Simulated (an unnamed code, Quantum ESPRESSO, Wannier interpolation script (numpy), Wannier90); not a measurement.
# SnSb: intrinsic spin Hall effect

Aim: the intrinsic spin Hall conductivity of SnSb and its change with filling.

Method: PBE, plane waves, spinors with spin–orbit coupling; Wannier interpolation on the unnamed code's states.

### Step 1. Set-up

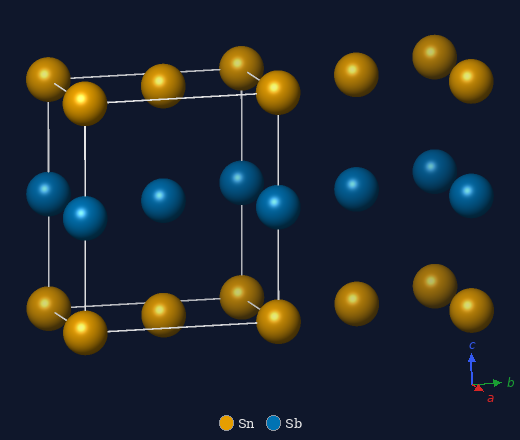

Start, viewed slightly off an axis; tin orange, antimony blue. 1×2×1 cells are drawn. This picture shows the conventional cell, with its axes. Some periodic images of atoms are drawn too.

Structure file:

```cif
data_structure
_symmetry_space_group_name_H-M 'C2/m'
_symmetry_Int_Tables_number 12
_cell_length_a 3.4530
_cell_length_b 5.3895
_cell_length_c 6.2442
_cell_angle_alpha 90.000
_cell_angle_beta 90.366
_cell_angle_gamma 90.000
_cell_volume 116.20
loop_
_atom_site_label
_atom_site_type_symbol
_atom_site_symmetry_multiplicity
_atom_site_Wyckoff_symbol
_atom_site_fract_x
_atom_site_fract_y
_atom_site_fract_z
_atom_site_occupancy
Sn1 Sn 2 a 0.00000 0.00000 0.00000 1
Sb1 Sb 2 c 0.00000 0.00000 0.50000 1
```

The cell is taken from the Materials Project. The cell comes from a database of computed structures and need not be a phase that has been made.

### Step 2. Self-consistent run

Without spin–orbit coupling the spin Hall conductivity of a non-magnetic crystal vanishes, so the run uses two-component states. It also sets the energy scale for the windows of the Wannier step. A path through the zone is solved too, as a test for the model.

Contents of input.yaml:

```yaml
crystal:
  lattice:
    - [1.726518664, -2.6947401417, 0.0]
    - [1.726518664, 2.6947401417, 0.0]
    - [-0.0399287756, 0.0, 6.2440223749]
  atoms:
    - { symbol: Sn, position: [0.0, 0.0, 0.0] }
    - { symbol: Sb, position: [0.0, 0.0, 0.5] }
kpoints:
  mp_grid: { grid: [7, 7, 4] }
  band_path:
    path:
      - [0.0, 0.0, 0.0]
      - [-0.5, 0.5, 0.0]
      - [-0.5, 0.5, 0.5]
      - [0.0, 0.0, 0.5]
      - [0.0, 0.0, 0.0]
      - [-0.5, 0.0, 0.5]
    npoints: 15
scf:
  occupations: { method: fermi_dirac, width: 0.05 }
  n_extra_bands: 9
  max_iter: 120
hamiltonian:
  xc: pbe
magnetization:
  noncollinear: true
  spin_orbit: true
output:
  write_bands: true
  eigenvalues: true
checkpoint:
  write: ck
```

Command:

```bash
dft run input.yaml --threads 2 --pin off --max-ram 6144MiB --backend cpu --events-out ev --progress --plain --runs-dir out
```

Numbers of over 12 decimals in the logs are rounded to 6 here.

Log:

```text
scf.n_extra_bands = 9 over 29 filled bands (N_el = 29.0): the run solves 38 bands
Engine: dft, aarch64-unknown-linux-gnu
Pseudopotentials: kind: paw_fr
Pseudopotential: Sn, paw_fr, valence charge 14, recommended cutoff 420 eV (normal), Sn.paw#standard-fr
Pseudopotential: Sb, paw_fr, valence charge 15, recommended cutoff 420 eV (normal), Sb.paw#standard-fr
Functional definition: PBE
  parameter kappa = 0.804
  parameter beta = 0.066725
  exchange = pbe_x(kappa = kappa, mu = beta*pi^2/3)
  correlation = pbe_c(beta = beta)
non-collinear run that drives no moment, with spin-orbit: no starting moment large enough to seed its density (crystal.atoms[].spin), no starting occupations that ask for one, no magnetisation constraint and no magnetic field, so the semilocal B_xc is pinned to zero
Crystal: 2 atoms, lattice volume = 58.101 Å³
Basis set: ecut = 420 eV, 1133 PW (Γ)
Bands: 38, of which v1, the nominal top of the filled ones, is band 29 counted from 1 (28 counted from 0)
Symmetry: 4 space group operations + 4 with time reversal
Magnetic group: BNS 12.59 (UNI 66), of the structure as read, at distance tolerance 3.9e-5 Å
k-points: 60 of 196
Projection manifold: j_resolved (fully-relativistic pseudo-atomic orbitals)
Non-local potential: Sn, projectors of the file, l = 0: 2, l = 1: 4, l = 2: 4, l = 3: 4
Non-local potential: Sb, projectors of the file, l = 0: 2, l = 1: 4, l = 2: 4, l = 3: 4
PAW form: soft (Blöchl's): semilocal exchange-correlation on the pseudo side does not see the compensation charge
PAW one-centre angular grid: Sn, 590 points (default); XC on 64 Gauss nodes
PAW one-centre angular grid: Sb, 590 points (default); XC on 96 Gauss nodes
Initial density: superposition of atomic densities (chi_scale 0.1, normalization cell, long waves kept (reshape's long-wave potential 0.02 eV rms))
Initial wavefunctions: pseudopotential atomic-orbital guess
Functional: x = pbe(κ = 0.804, μ = 0.219515), c = pbe(β = 0.066725)
SCF iter   1: F=—  HF=-12513.133150 eV  |F-HF|=—  |Δ(HF+E_count)|=         —  Δρ=1.53e-2  dr2=5.40e-1  dr2_m=0.00e0 (ungated)  ethr=3.10e-3  |M|=0.00e0 ∫|m|=0.00e0 μB  |m|>n=0.0e0 m-floor=0.0e0 τ_xc=0.0e0  β_m=0.30  ⟨swp⟩=10.3  Hψ=6353  notcnv=0  defer=6
preconditioner: auto → Kerker (q_TF=auto, 2.430 Å⁻¹)  [metal: Δε(μ)=0.095 eV  Ē_g=8.640 eV  σ=0.050 eV  W_gap=0.44  n_scr=18 (ndim 8)  ℏωp=14.6 eV  f_vac=0.000  D(μ)=1.29/eV (n_scr^D=2)]
spin=Noncollinear: Kerker preconditioning applied to the charge; magnetization (m_x, m_y, m_z) channels mix plain (no charge-response kernel on spin).
SCF iter   2: F=—  HF=-12513.094505 eV  |F-HF|=—  |Δ(HF+E_count)|=   3.86e-2  Δρ=1.20e-2  dr2=3.30e-1  dr2_m=0.00e0 (ungated)  ethr=1.86e-3  |M|=0.00e0 ∫|m|=0.00e0 μB  |m|>n=0.0e0 m-floor=0.0e0 τ_xc=0.0e0  β_m=0.63  ⟨swp⟩=1.1  Hψ=1384  notcnv=0  defer=18
SCF iter   3: F=—  HF=-12513.043462 eV  |F-HF|=—  |Δ(HF+E_count)|=   5.10e-2  Δρ=2.82e-3  dr2=3.11e-3  dr2_m=0.00e0 (ungated)  ethr=1.14e-3  |M|=0.00e0 ∫|m|=0.00e0 μB  |m|>n=0.0e0 m-floor=0.0e0 τ_xc=0.0e0  β_m=0.70  ⟨swp⟩=2.2  Hψ=1403  notcnv=0  defer=40
SCF iter   4: F=—  HF=-12513.043239 eV  |F-HF|=—  |Δ(HF+E_count)|=   2.22e-4  Δρ=1.00e-3  dr2=5.26e-4  dr2_m=0.00e0 (ungated)  ethr=1.07e-5  |M|=0.00e0 ∫|m|=0.00e0 μB  |m|>n=0.0e0 m-floor=0.0e0 τ_xc=0.0e0  β_m=0.78  ⟨swp⟩=2.0  Hψ=2184  notcnv=0  defer=140
SCF iter   5: F=—  HF=-12513.043362 eV  |F-HF|=—  |Δ(HF+E_count)|=   1.23e-4  Δρ=3.68e-4  dr2=1.00e-4  dr2_m=0.00e0 (ungated)  ethr=1.81e-6  |M|=0.00e0 ∫|m|=0.00e0 μB  |m|>n=0.0e0 m-floor=0.0e0 τ_xc=0.0e0  β_m=0.89  ⟨swp⟩=1.0  Hψ=1069  notcnv=0  defer=140
SCF iter   6: F=—  HF=-12513.043387 eV  |F-HF|=—  |Δ(HF+E_count)|=   2.48e-5  Δρ=8.58e-5  dr2=7.10e-6  dr2_m=0.00e0 (ungated)  ethr=3.45e-7  |M|=0.00e0 ∫|m|=0.00e0 μB  |m|>n=0.0e0 m-floor=0.0e0 τ_xc=0.0e0  β_m=0.95  ⟨swp⟩=2.0  Hψ=1334  notcnv=0  defer=140
SCF iter   7: F=—  HF=-12513.043389 eV  |F-HF|=—  |Δ(HF+E_count)|=   1.61e-6  Δρ=2.19e-5  dr2=5.23e-7  dr2_m=0.00e0 (ungated)  ethr=2.45e-8  |M|=0.00e0 ∫|m|=0.00e0 μB  |m|>n=0.0e0 m-floor=0.0e0 τ_xc=0.0e0  β_m=0.97  ⟨swp⟩=2.8  Hψ=1869  notcnv=0  defer=140
SCF iter   8: F=-12513.043389 eV  HF=-12513.043389 eV  |F-HF|=5.45e-8  |Δ(HF+E_count)|=   2.07e-8  Δρ=7.71e-6  dr2=7.33e-8  dr2_m=0.00e0 (ungated)  ethr=3.45e-10  |M|=0.00e0 ∫|m|=0.00e0 μB  |m|>n=0.0e0 m-floor=0.0e0 τ_xc=0.0e0  ⟨swp⟩=9.1  Hψ=3755  notcnv=0
SCF 1 converged in 8 iterations: F = -12513.043389 eV  dr2 = 7.33e-8
  greatest PAW one-centre occupation: 0.996 electrons in one spin orbital (limit 2), on the Sb atom at site 1 (counted from 0), in its partial waves of l = 2
NSCF: frozen V_eff on 76 k-points
SCF converged after 8 iterations
Magnetization: |M| = 0.0000 μB,  M = (+0.0000, +0.0000, +0.0000) μB
Absolute magnetization: 0.0000 μB (∫|m|)
  site 0: m = (+0.0000, +0.0000, +0.0000) μB, |m| = 0.0000 μB  (R = 1.29 Å)
  site 1: m = (+0.0000, +0.0000, +0.0000) μB, |m| = 0.0000 μB  (R = 1.29 Å)
Free energy (F): -12513.043389 eV
Harris-Foulkes:  -12513.043389 eV  (|F-HF|=5.45e-8)
Internal energy: -12513.032620 eV  (E = F + TS)
E sigma→0 (E₀):  -12513.038005 eV
Entropy (-TS):   -0.010769 eV (-5.384 meV/atom)
Fermi energy:    10.049758 eV
--- Per-component energies (eV) ---
  E_band       = -255.383500
  E_kinetic    = 392.620276
  E_local      = -2429.912229  (includes V_loc(G=0)·N_el)
  E_nonlocal   = 329.898900
  E_hartree    = 1245.987987
  E_xc         = -521.241236
  E_vxc        = -192.118892  (∫ρ·V_xc dr)
  E_paw        = -8715.276875  (= ΣΔE_a)
  E_vpaw       = -847.834957  (= ΣTr[D̂ρ^β])
  E_aug_tail   = -0.000002  (compensation charges beyond the density's cutoff)
  E_ewald      = -2815.109442
  E_smearing   = -0.010769  (= −TS)
  E_closure    = 0.000000  (closes the sum)
  Σ components = -12513.043389   (vs F -12513.043389, Δ=0.00e0)
--- Band table (eV; the first three rows and the last of 60) ---
  k-point 0: bands = [... 25 lower, 4.9658, 13.8124, 13.8124, 14.6436, 14.6436, 15.6906, 15.6906, 17.6661, ... 5 higher]
  k-point 1: bands = [... 25 lower, 6.1612, 11.7428, 11.7428, 14.5791, 14.5791, 15.8008, 15.8008, 17.3510, ... 5 higher]
  k-point 2: bands = [... 25 lower, 8.3582, 9.0399, 9.0399, 14.6965, 14.6965, 15.9529, 15.9529, 17.0410, ... 5 higher]
  k-point 59: bands = [... 25 lower, 6.2506, 7.7384, 7.7384, 11.1318, 11.1318, 11.7693, 11.7693, 12.4301, ... 5 higher]
```

The job ended after 21 s (2 threads of Arm Neoverse V1, shared host; peak memory 0.58 GiB; 42 s of CPU time).

Read from the output:

* Fermi energy: 10.05 eV

The run, held to time reversal, converged; its Fermi energy lies at 10.05 eV on this program's zero.

### Step 3. Wannier functions

The dense sums are done on a tight-binding model made from this coarse mesh. The frozen window covers the Fermi energy, where the model has to be best; the outer window reaches high to give the trial orbitals states to project on.

Trial orbitals: Sn 5s, Sn 5p, Sb 5s and Sb 5p (16 spinor functions). The windows are counted from the Fermi energy of the run before: outer to 13.7 eV above it, frozen to 1.5 eV.

input.yaml, the sections that differ from step 2:

```yaml
kpoints:
  mp_grid: { grid: [7, 7, 4] }
checkpoint:
  read: ck
output:
  wannier:
    kmesh: [5, 5, 3]
    projections:
      - { species: Sn, l: s, shell: 5 }
      - { species: Sn, l: p, shell: 5 }
      - { species: Sb, l: s, shell: 5 }
      - { species: Sb, l: p, shell: 5 }
    seedname: w
    disentanglement: { window: [-1.96, 23.74], frozen_window: [-1.96, 11.59] }
# crystal, scf, hamiltonian, magnetization: as in step 2
```

Log:

```text
[...]
Crystal: 2 atoms, lattice volume = 58.101 Å³
Basis set: ecut = 420 eV, 1133 PW (Γ)
Bands: 38, of which v1, the nominal top of the filled ones, is band 29 counted from 1 (28 counted from 0)
Symmetry: 4 space group operations + 4 with time reversal
[...]
k-points: 60 of 196
Projection manifold: j_resolved (fully-relativistic pseudo-atomic orbitals)
[...]
Stability of the state it starts from, as read at its close in the noncollinear treatment: not read negative (Ritz values of 1 − χ₀K, real part plus size of imaginary part, from 1.0 to 1.2, by its mixing steps under the symmetry group of the SCF that read it)
[...]
iter 1 solved again at ethr=5.18e-7 eV; its pass at ethr=3.10e-3 eV (dr2=1.50e-4 eV) is discarded
SCF iter   1: F=—  HF=-12513.043389 eV  |F-HF|=—  |Δ(HF+E_count)|=         —  Δρ=6.51e-6  dr2=6.89e-8  dr2_m=0.00e0 (ungated)  ethr=5.18e-7  |M|=0.00e0 ∫|m|=0.00e0 μB  |m|>n=0.0e0 m-floor=0.0e0 τ_xc=0.0e0  β_m=0.30  ⟨swp⟩=3.0  Hψ=9159  notcnv=0
eigensolver tolerance schedule: the retry pair's looser diagonalisation over-reported the residual by 2176.61 of it (diagonalisation noise at 0.57 of the residual, at the tolerance the schedule requests for it); recorded, not acted on — ethr = c·dr2/N_el stays at c = 1.0e-1
[...]
SCF iter   2: F=—  HF=-12513.043389 eV  |F-HF|=—  |Δ(HF+E_count)|=   1.39e-7  Δρ=6.54e-6  dr2=4.39e-8  dr2_m=0.00e0 (ungated)  ethr=2.38e-10  |M|=0.00e0 ∫|m|=0.00e0 μB  |m|>n=0.0e0 m-floor=0.0e0 τ_xc=0.0e0  β_m=0.51  ⟨swp⟩=6.6  Hψ=3962  notcnv=0
SCF iter   3: F=-12513.043389 eV  HF=-12513.043389 eV  |F-HF|=5.48e-9  |Δ(HF+E_count)|=   8.36e-9  Δρ=2.80e-6  dr2=1.14e-8  dr2_m=0.00e0 (ungated)  ethr=1.51e-10  |M|=0.00e0 ∫|m|=0.00e0 μB  |m|>n=0.0e0 m-floor=0.0e0 τ_xc=0.0e0  ⟨swp⟩=1.0  Hψ=3483  notcnv=0
SCF 1 converged in 3 iterations: F = -12513.043389 eV  dr2 = 1.14e-8
[...]
NSCF: frozen V_eff on 26 k-points
WARN: eigensolver did not converge in 2 slots of this pass, the one above among them; of largest residual over every band (k=4): 2 band(s) unlocked (lowest unlocked band 36, counted from 0; max residual 2.52e-5 eV among the unlocked bands, 2.52e-5 eV over every band); of lowest unlocked band (k=1): band 36
the Wannier pass solved 26 of the 75 points of its mesh, and has the states at the others by symmetry: states obtained by the crystal's operations at points that were solved too leave a residual of 4.08e-13 eV (read by the count's bands and the next), within 1.67e-5 eV
[...]
SCF converged after 3 iterations
Magnetization: |M| = 0.0000 μB,  M = (+0.0000, +0.0000, +0.0000) μB
Absolute magnetization: 0.0000 μB (∫|m|)
  site 0: m = (+0.0000, +0.0000, +0.0000) μB, |m| = 0.0000 μB  (R = 1.29 Å)
  site 1: m = (+0.0000, +0.0000, +0.0000) μB, |m| = 0.0000 μB  (R = 1.29 Å)
Free energy (F): -12513.043389 eV
[...]
Internal energy: -12513.032619 eV  (E = F + TS)
E sigma→0 (E₀):  -12513.038004 eV
Entropy (-TS):   -0.010769 eV (-5.385 meV/atom)
Fermi energy:    10.049799 eV
[...]
--- Band table (eV; the first three rows and the last of 60) ---
  k-point 0: bands = [... 25 lower, 4.9658, 13.8124, 13.8124, 14.6436, 14.6436, 15.6907, 15.6907, 17.6661, ... 5 higher]
  k-point 1: bands = [... 25 lower, 6.1612, 11.7429, 11.7429, 14.5792, 14.5792, 15.8009, 15.8009, 17.3511, ... 5 higher]
  k-point 2: bands = [... 25 lower, 8.3583, 9.0399, 9.0399, 14.6966, 14.6966, 15.9530, 15.9530, 17.0410, ... 5 higher]
  k-point 59: bands = [... 25 lower, 6.2506, 7.7384, 7.7384, 11.1319, 11.1319, 11.7694, 11.7694, 12.4301, ... 5 higher]
```

Run time: 41 s. Hardware: 2 threads; peak memory 0.64 GiB; 80 s of CPU time.

The run warns that some states missed the solver's threshold; the test on the path below shows whether that reached the model.

The run wrote the overlaps, projections and energies for the next step.

### Step 4. Berry-phase sums

The spin Berry curvature peaks sharply where spin–orbit coupling splits states near the Fermi energy, so the sum is repeated on finer meshes, and a temperature smooths the occupation step.

A script picks the subspace from the projections, lowers the spread by a short descent, and takes spin and orbital operators from the orthonormalised projections. Pairs of states closer than 0.02 eV are damped in the spin and orbital sums (the key broadening serves the optics alone). Meshes are rounded to multiples of the Wannier mesh, and the results are averaged over the point group, which imposes its zeros and equalities. The tops of the windows are set anew from the energies on the Wannier mesh. 

Contents of berry.in:

```
seed = w
model = projections
fermi_energy = 10.04976
temperature = 300
threads = 2
electrons = 9
meshes = 30 30 18  65 65 39  100 100 60
reduce_mesh = true
outer_window = -1.96 23.14
frozen_window = -1.96 12.55
subspace_iterations = 15
spread_steps = 150
start = atomic
broadening = 0.1
bands_file = bands.tsv
path = 0 0 0  -0.5 0.5 -0  -0.5 0.5 0.5  0 0 0.5  0 0 0  -0.5 0 0.5
check_window = 1.5
```

Command:

```bash
python berry.py berry.in
```

Log:

```text
Wannier interpolation of Berry-phase quantities

 bands 52, functions 16, k-points 75 (5 5 3), neighbours 12
 states in the outer window: 24 to 30; frozen: 6 to 14
 subspace: Omega_I = 24.7770 A^2 after 15 iterations; least singular value of the projections 3.85e-01; spread descent 14 steps; share on the trial orbitals 0.9924
 total spread 36.4664 A^2
   n      centre (A)                     spread (A^2)
   1    0.0000    0.0000    0.0000     1.6700
   2    0.0000    0.0000    0.0000     1.6700
   3    0.0000    0.0000    0.0000     2.7068
   4    0.0000    0.0000    0.0000     2.7068
   5    0.0000    0.0000    0.0000     2.6284
   6    0.0000    0.0000    0.0000     2.6284
[...]
sums are averaged over 8 operations of the point group (4 with time reversal)
 Fermi level of the model for 9 electrons at 300 K: 10.0644 eV (+15 meV from the typed one)

 bands on the path within 1.5 eV of the Fermi level: miss against the run's own, r.m.s. 120.1 meV, largest 257 meV (336 levels)
 model ready after 7 s

 anomalous Hall conductivity at the Fermi level (S/cm)
   mesh            T = 0: yz          zx          xy    |  T: yz          zx          xy       seconds   points summed
   30   30   18          0.0         0.0         0.0  |         0.0         0.0         0.0       3.5     16200
   65   65   39          0.0         0.0         0.0  |         0.0         0.0         0.0       9.8     44625
  100  100   60          0.0         0.0         0.0  |         0.0         0.0         0.0      33.8    158400
 mesh 30 30 18: spin Hall z:xy x:yz y:zx      27.6     114.9     129.4; orbital    1833.8   -1517.7    -763.1; Nernst   0.000   0.000   0.000
 mesh 65 65 39: spin Hall z:xy x:yz y:zx      44.3     113.6     137.9; orbital    1885.3   -1518.6    -710.1; Nernst   0.000   0.000   0.000
 mesh 100 100 60: spin Hall z:xy x:yz y:zx      34.3     123.0     135.7; orbital    1875.3   -1526.0    -749.4; Nernst   0.000   0.000   0.000
 largest part removed by the averaging on the shifted mesh 30 30 18 (noise of model and mesh): ahc 0, shc 10, ohc 95

 at the Fermi level, T = 300 K: states below 9.000, density of states 1.031 /eV a cell
[...]
plasma energies xx yy zz (eV):   10.505   11.055    9.071
[...]
spin Hall conductivity ((hbar/e) S/cm); rows current, columns field
   x         0.0       -2.6        0.0
             0.4        0.0      123.0
             0.0     -128.7        0.0
   y        -1.7        0.0      -84.4
             0.0        0.3        0.0
           135.7        0.0       -0.2
   z         0.0       34.3        0.0
           -23.4        0.0       -9.0
             0.0        7.3        0.0
 orbital (atom-centred) Hall conductivity ((hbar/e) S/cm); rows current, columns field
   x         0.0      -32.8        0.0
            20.9        0.0    -1526.0
             0.0      965.4        0.0
   y       -38.3        0.0      948.8
             0.0      -18.1        0.0
          -749.4        0.0       23.9
   z         0.0     1875.3        0.0
         -2089.4        0.0      -10.0
             0.0       64.9        0.0
[...]
done after 54 s
```

Run time: 55 s. Hardware: 2 threads; peak memory 0.25 GiB; 1.8 min of CPU time.

The model misses the run's bands near the Fermi energy by more than 50 meV r.m.s. or 400 meV, so its sums are not taken as properties.

Read from the output:

```yaml
least_singular_value_of_the_projections: 0.3847
miss_along_the_path_near_the_fermi_energy_r_m_s: 0.1201 eV
miss_along_the_path_near_the_fermi_energy_largest: 0.2571 eV
```

### Step 5. Results

```
Hall conductivities : none obtained
```

In words: No Hall value is taken from this chain: the model missed its limits, as told above.

[Logs and program files are shortened in this print: banners, set-up blocks, solver, clock and traceback lines can be left out without a mark of their own.]

[Logs are printed without paths, hosts, clocks, repeated set-up lines and the standing remarks that a program may print on its own settings, such as how far it seeks lower states.]

[Hosts, paths, dates, database ids (printed as entryN), source tags and the programs' standing remarks are cut or masked in the printed files.]

[Where a cell is said to come from a database of computed structures, the database is the Materials Project.]

[Lattice constants of own cells that a recipe calls measured were typed without a cited source.]

[This study's Quantum ESPRESSO runs used version 7.5.]
